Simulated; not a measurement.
# CH6ClGeN: one molecule under many settings

Aim: run CH6ClGeN under a spread of inputs, and see what each costs and gives.

Program: an electronic-structure code, Gaussian basis. Level of theory: the settings change from run to run. These are calculated values, not measurements.

## 1. The relaxed structure

An earlier PBE0-D4 in a triple-zeta def2 set relaxation fixed the geometry.

SMILES `[CH3][GeH]([NH2])[Cl]`, 10 atoms, charge 0, spin multiplicity 1.

Atoms are counted from 1 here; the program's logs count them from 0.

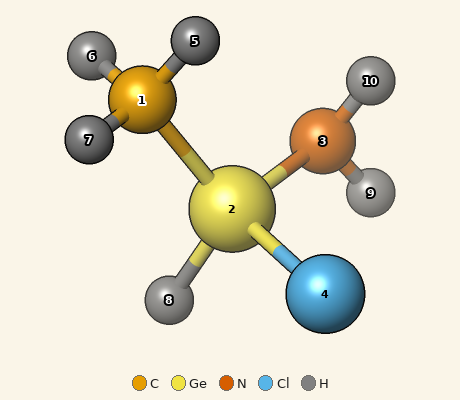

The structure; carbon amber, germanium yellow, nitrogen orange, chlorine blue, hydrogen grey; atoms are numbered from 1 in the order of the file.

As a file:

| atom | x (Å) | y (Å) | z (Å) |
| --- | --- | --- | --- |
| C1 | -0.73701 | 1.25048 | -0.28855 |
| Ge2 | -0.06130 | -0.56087 | -0.34839 |
| N3 | 1.50729 | -0.65998 | 0.57385 |
| Cl4 | -1.60767 | -1.82316 | 0.54048 |
| H5 | -0.89977 | 1.54743 | 0.74823 |
| H6 | -0.01752 | 1.92954 | -0.74794 |
| H7 | -1.68558 | 1.31118 | -0.82168 |
| H8 | 0.17852 | -1.14354 | -1.74656 |
| H9 | 1.94835 | -1.56910 | 0.56414 |
| H10 | 1.45780 | -0.33336 | 1.52924 |

## 2. wB97X/aug-cc-pVDZ

Options: density fitting with cc-pVTZ-jkfit, finite nuclei, high accuracy.

Input file in.yaml:

```yaml
crystal:
  periodic: [false, false, false]
  atoms:
    - {symbol: C, position_ang: [-0.737010, 1.250482, -0.288553]}
    - {symbol: Ge, position_ang: [-0.061296, -0.560874, -0.348392]}
    - {symbol: N, position_ang: [1.507287, -0.659983, 0.573847]}
    - {symbol: Cl, position_ang: [-1.607669, -1.823162, 0.540475]}
    - {symbol: H, position_ang: [-0.899771, 1.547430, 0.748228]}
    - {symbol: H, position_ang: [-0.017523, 1.929536, -0.747941]}
    - {symbol: H, position_ang: [-1.685582, 1.311178, -0.821685]}
    - {symbol: H, position_ang: [0.178522, -1.143543, -1.746555]}
    - {symbol: H, position_ang: [1.948346, -1.569103, 0.564140]}
    - {symbol: H, position_ang: [1.457796, -0.333362, 1.529237]}
basis:
  gaussian: {orbitals: aug-cc-pVDZ, fitting: {mean_field: cc-pVTZ-jkfit}, nuclear_model: gaussian}
hamiltonian: {xc: {name: wB97X}}
accuracy: high
output: {forces: true}
```

Launch:

```
> dft run in.yaml --threads 4 --pin off --events-out ev --progress --plain --max-ram 10444MiB
```

Standard output (excerpt; [...] marks lines left out):

```text
Functional definition: wB97X
  name "wB97X"
  cite "Chai & Head-Gordon, J. Chem. Phys. 128, 084106 (2008) doi:10.1063/1.2834918"
  cite "Becke, J. Chem. Phys. 107, 8554 (1997) doi:10.1063/1.475007"
[...]
  # The coefficients of nought are those of the uniform gas.
[...]
      + exact_x_lr(omega)
[...]
      + integral(e_c_pw_opposite_spin*poly(b97_u_opposite, 1, cos1, cos2, cos3, cos4))
666 factors; integrals over basis functions are off by at most 2.9e-1 eV
666 factors; integrals over basis functions are off by at most 2.3e-3 eV
[...]
mean field -71667.66817595 eV, -2633.7382273759 hartree, gradient 1.8e-8 eV, S^2 0.000000; 0 other end points of the search recorded, 0 dependent functions left out
[...]
reference -71667.66816617 eV, -2633.7382270164 hartree; 34, 34 occupied and 129, 129 virtual orbitals, 666 factors
Total energy: -71667.66816617 eV, -2633.7382270164 hartree
Atom 0 at    -0.737010     1.250482    -0.288553 Å, force     0.087215    -0.291983    -0.018080 eV/Å
Atom 1 at    -0.061296    -0.560874    -0.348392 Å, force    -0.006850     0.225364    -0.266040 eV/Å
Atom 2 at     1.507287    -0.659983     0.573847 Å, force     0.048157     0.043402    -0.049981 eV/Å
Atom 3 at    -1.607669    -1.823162     0.540475 Å, force    -0.147432    -0.127532     0.091514 eV/Å
Atom 4 at    -0.899771     1.547430     0.748228 Å, force    -0.036137     0.073750     0.213226 eV/Å
Atom 5 at    -0.017523     1.929536    -0.747941 Å, force     0.140494     0.144102    -0.087412 eV/Å
Atom 6 at    -1.685582     1.311178    -0.821685 Å, force    -0.198482     0.028826    -0.105035 eV/Å
Atom 7 at     0.178522    -1.143543    -1.746555 Å, force    -0.018729    -0.006452     0.028646 eV/Å
Atom 8 at     1.948346    -1.569103     0.564140 Å, force     0.098060    -0.125602     0.030812 eV/Å
Atom 9 at     1.457796    -0.333362     1.529237 Å, force     0.033705     0.036126     0.162349 eV/Å
Dipole moment:     0.275505     0.295151    -0.030273 e Å
```

Wall time 25 s (4 threads of Arm Neoverse V1, shared host); peak memory 0.79 GiB.

Largest force 0.349 eV/Å, dipole 1.94 D.

## 3. HF/def2-mTZVPP

This run has atoms shaken by 0.03 Å, relativity set to scalar, the search for lower states set to full.

Input file in.yaml:

```yaml
crystal:
  periodic: [false, false, false]
  atoms:
    - {symbol: C, position_ang: [-0.781929, 1.217472, -0.293838]}
    - {symbol: Ge, position_ang: [-0.082696, -0.576259, -0.324936]}
    - {symbol: N, position_ang: [1.460800, -0.606374, 0.538435]}
    - {symbol: Cl, position_ang: [-1.630422, -1.799131, 0.581326]}
    - {symbol: H, position_ang: [-0.908383, 1.574477, 0.757413]}
    - {symbol: H, position_ang: [-0.049826, 1.933271, -0.724123]}
    - {symbol: H, position_ang: [-1.692735, 1.295335, -0.839768]}
    - {symbol: H, position_ang: [0.224094, -1.132313, -1.705439]}
    - {symbol: H, position_ang: [1.972201, -1.525979, 0.551545]}
    - {symbol: H, position_ang: [1.493551, -0.264591, 1.548005]}
basis:
  gaussian: {orbitals: def2-mTZVPP}
hamiltonian: {xc: {name: HF}, pseudopotentials: {relativity: scalar}}
scf: {lower_state_search: full}
```

Launched as before.

Standard output:

```text
Functional definition: HF
  name "HF"
  cite "Fock, Z. Phys. 61, 126 (1930) doi:10.1007/BF01340294"
  parent pbe
  exchange = exact_x
  correlation = 0
1558 factors; their error is unknown
mean field evaluation 1: about -72085.5620 eV, gradient 3.5e1 eV
mean field evaluation 2: about -72087.6583 eV, gradient 1.8e1 eV
mean field evaluation 4: about -72088.3069 eV, gradient 1.1e0 eV
mean field evaluation 8: about -72089.4357 eV, gradient 6.3e-1 eV
mean field -72089.43590939 eV, -2649.2379056954 hartree, gradient 2.7e-5 eV, S^2 0.000000; 0 other end points of the search recorded, 0 dependent functions left out
reference -72089.43590939 eV, -2649.2379056954 hartree; 34, 34 occupied and 102, 102 virtual orbitals, 1558 factors
Total energy: -72089.43590939 eV, -2649.2379056954 hartree
Relativity: scalar
```

Wall time 0.91 s (4 threads of Arm Neoverse V1, shared host).

## 4. LC-wPBE/aug-cc-pVDZ

This run has the search for lower states set to full.

Input file in.yaml:

```yaml
crystal:
  periodic: [false, false, false]
  atoms:
    - {symbol: C, position_ang: [-0.737010, 1.250482, -0.288553]}
    - {symbol: Ge, position_ang: [-0.061296, -0.560874, -0.348392]}
    - {symbol: N, position_ang: [1.507287, -0.659983, 0.573847]}
    - {symbol: Cl, position_ang: [-1.607669, -1.823162, 0.540475]}
    - {symbol: H, position_ang: [-0.899771, 1.547430, 0.748228]}
    - {symbol: H, position_ang: [-0.017523, 1.929536, -0.747941]}
    - {symbol: H, position_ang: [-1.685582, 1.311178, -0.821685]}
    - {symbol: H, position_ang: [0.178522, -1.143543, -1.746555]}
    - {symbol: H, position_ang: [1.948346, -1.569103, 0.564140]}
    - {symbol: H, position_ang: [1.457796, -0.333362, 1.529237]}
basis:
  gaussian: {orbitals: aug-cc-pVDZ}
hamiltonian: {xc: {name: LC-wPBE}}
scf: {lower_state_search: full}
output: {forces: true}
```

Launched as before.

Standard output (excerpt; [...] marks lines left out):

```text
Functional definition: LC-wPBE
  name "LC-wPBE"
  cite "Vydrov & Scuseria, J. Chem. Phys. 125, 234109 (2006) doi:10.1063/1.2409292"
  cite "Heyd & Scuseria, J. Chem. Phys. 120, 7274 (2004) doi:10.1063/1.1668634"
  cite "Ernzerhof & Perdew, J. Chem. Phys. 109, 3313 (1998) doi:10.1063/1.476928"
  cite "Perdew, Burke & Ernzerhof, Phys. Rev. Lett. 77, 3865 (1996) doi:10.1103/PhysRevLett.77.3865"
  parent pbe
[...]
1628 factors; their error is unknown
766 factors; integrals over basis functions are off by at most 2.0e-5 eV
[...]
mean field -71655.05821023 eV, -2633.2748196830 hartree, gradient 4.3e-5 eV, S^2 0.000000; 0 other end points of the search recorded, 0 dependent functions left out
[...]
reference -71655.05821024 eV, -2633.2748196833 hartree; 34, 34 occupied and 129, 129 virtual orbitals, 1628 factors
Total energy: -71655.05821024 eV, -2633.2748196833 hartree
Atom 0 at    -0.737010     1.250482    -0.288553 Å, force     0.125991    -0.431181    -0.019352 eV/Å
Atom 1 at    -0.061296    -0.560874    -0.348392 Å, force    -0.009770     0.250353    -0.160736 eV/Å
Atom 2 at     1.507287    -0.659983     0.573847 Å, force    -0.163670    -0.004216    -0.091477 eV/Å
Atom 3 at    -1.607669    -1.823162     0.540475 Å, force     0.040934     0.015544    -0.008276 eV/Å
Atom 4 at    -0.899771     1.547430     0.748228 Å, force    -0.025986     0.053663     0.157332 eV/Å
Atom 5 at    -0.017523     1.929536    -0.747941 Å, force     0.108992     0.100946    -0.065319 eV/Å
Atom 6 at    -1.685582     1.311178    -0.821685 Å, force    -0.148901     0.021939    -0.078987 eV/Å
Atom 7 at     0.178522    -1.143543    -1.746555 Å, force    -0.048910     0.038045     0.141111 eV/Å
Atom 8 at     1.948346    -1.569103     0.564140 Å, force     0.088330    -0.096846     0.003349 eV/Å
Atom 9 at     1.457796    -0.333362     1.529237 Å, force     0.032989     0.051753     0.122354 eV/Å
Dipole moment:     0.275887     0.292453    -0.028081 e Å
```

Run time: 4.2 s. Hardware: 4 threads of Arm Neoverse V1, shared host.

Largest force 0.450 eV/Å, dipole 1.94 D.

## 5. B3LYP5/cc-pVTZ

Set apart from the defaults: charge +1, multiplicity 2, restricted open-shell orbitals, a point charge of 2.00 e beside it, the search for lower states set to light.

Edit in.yaml of step 4 so:

```diff
@@ -14,5 +14,7 @@
 basis:
-  gaussian: {orbitals: aug-cc-pVDZ}
-hamiltonian: {xc: {name: LC-wPBE}}
-scf: {lower_state_search: full}
+  gaussian: {orbitals: cc-pVTZ, point_charges: [{charge: 2.00, position_ang: [6.012, -0.761, 0.822]}]}
+total_charge: 1
+magnetization: {spin_polarized: false, initial_magnetization: 1}
+hamiltonian: {xc: {name: B3LYP5}}
+scf: {lower_state_search: light}
 output: {forces: true}
```

Launched as before.

Standard output (excerpt; [...] marks lines left out):

```text
Functional definition: B3LYP5
  name "B3LYP5"
  cite "Stephens, Devlin, Chabalowski & Frisch, J. Phys. Chem. 98, 11623 (1994) doi:10.1021/j100096a001"
  cite "Becke, Phys. Rev. A 38, 3098 (1988) doi:10.1103/PhysRevA.38.3098"
  cite "Lee, Yang & Parr, Phys. Rev. B 37, 785 (1988) doi:10.1103/PhysRevB.37.785"
  cite "Vosko, Wilk & Nusair, Can. J. Phys. 58, 1200 (1980) doi:10.1139/p80-159"
[...]
1401 factors; their error is unknown
[...]
mean field -71650.61049107 eV, -2633.1113690187 hartree, gradient 1.1e-5 eV, S^2 0.750000; 7 other end points of the search recorded, 0 dependent functions left out
[...]
reference -71650.61075698 eV, -2633.1113787907 hartree; 34, 33 occupied and 187, 188 virtual orbitals, 1401 factors
Total energy: -71650.61075698 eV, -2633.1113787907 hartree
Atom 0 at    -0.737010     1.250482    -0.288553 Å, force    -0.882242     1.444973     0.139492 eV/Å
Atom 1 at    -0.061296    -0.560874    -0.348392 Å, force     0.360575    -0.197987    -0.702870 eV/Å
Atom 2 at     1.507287    -0.659983     0.573847 Å, force     0.435583    -0.111280     0.382351 eV/Å
Atom 3 at    -1.607669    -1.823162     0.540475 Å, force    -0.358499    -0.177042     0.222695 eV/Å
Atom 4 at    -0.899771     1.547430     0.748228 Å, force     0.049274    -0.216690     0.104978 eV/Å
Atom 5 at    -0.017523     1.929536    -0.747941 Å, force     0.224604    -0.309908    -0.145055 eV/Å
Atom 6 at    -1.685582     1.311178    -0.821685 Å, force     0.018171    -0.193052    -0.076351 eV/Å
Atom 7 at     0.178522    -1.143543    -1.746555 Å, force    -0.168836    -0.093943    -0.111377 eV/Å
Atom 8 at     1.948346    -1.569103     0.564140 Å, force    -0.032006    -0.199007    -0.054383 eV/Å
Atom 9 at     1.457796    -0.333362     1.529237 Å, force    -0.145269     0.000717     0.222181 eV/Å
Dipole moment:    -0.488648     0.177749     0.004859 e Å
```

Run time: 40 s. Hardware: 4 threads of Arm Neoverse V1, shared host; peak memory 1 GiB.

Largest force 1.699 eV/Å.

## 6. B2PLYP/def2-TZVPP

Options: charge -1, multiplicity 2, coordinates scaled by 0.96, a point charge of 2.00 e beside it.

Input file in.yaml:

```yaml
crystal:
  periodic: [false, false, false]
  atoms:
    - {symbol: C, position_ang: [-0.707530, 1.200463, -0.277011]}
    - {symbol: Ge, position_ang: [-0.058844, -0.538439, -0.334456]}
    - {symbol: N, position_ang: [1.446995, -0.633583, 0.550893]}
    - {symbol: Cl, position_ang: [-1.543362, -1.750236, 0.518856]}
    - {symbol: H, position_ang: [-0.863780, 1.485533, 0.718298]}
    - {symbol: H, position_ang: [-0.016822, 1.852355, -0.718024]}
    - {symbol: H, position_ang: [-1.618159, 1.258731, -0.788818]}
    - {symbol: H, position_ang: [0.171381, -1.097801, -1.676693]}
    - {symbol: H, position_ang: [1.870412, -1.506339, 0.541574]}
    - {symbol: H, position_ang: [1.399484, -0.320028, 1.468067]}
basis:
  gaussian: {orbitals: def2-TZVPP, point_charges: [{charge: 2.00, position_ang: [6.393, -1.000, 0.778]}]}
total_charge: -1
magnetization: {spin_polarized: true, initial_magnetization: 1}
hamiltonian: {xc: {name: B2PLYP}}
```

Launched as before.

Standard output (excerpt; [...] marks lines left out):

```text
Functional definition: B2PLYP
  name "B2PLYP"
  cite "Grimme, J. Chem. Phys. 124, 034108 (2006) doi:10.1063/1.2148954"
  cite "Becke, Phys. Rev. A 38, 3098 (1988) doi:10.1103/PhysRevA.38.3098"
  cite "Lee, Yang & Parr, Phys. Rev. B 37, 785 (1988) doi:10.1103/PhysRevB.37.785"
[...]
1393 factors; integrals over basis functions are off by at most 9.9e-4 eV
[...]
a density is far from that of the atoms, so the factors are made again for it
1419 factors; integrals over basis functions are off by at most 8.8e-4 eV
[...]
mean field -71648.70963647 eV, -2633.0415139005 hartree, gradient 3.6e-6 eV, S^2 0.750857; 1 other end points of the search recorded, 0 dependent functions left out
16 core orbitals not correlated: weight in the atoms' cores, before any rotation towards them, 1.000 or more for the frozen orbitals, at most 0.000 for the correlated occupied ones
reference -71648.70982395 eV, -2633.0415207903 hartree; 19, 18 occupied and 201, 202 virtual orbitals, 1419 factors
second order -28.33098801 eV of doubles, -0.00000000 eV of singles
Total energy: -71656.35919071 eV, -2633.3226298338 hartree
```

Run time: 26 s. Hardware: 4 threads of Arm Neoverse V1, shared host; peak memory 0.82 GiB.

⟨S²⟩ 0.751.

(Continued in part 2 of 2.)
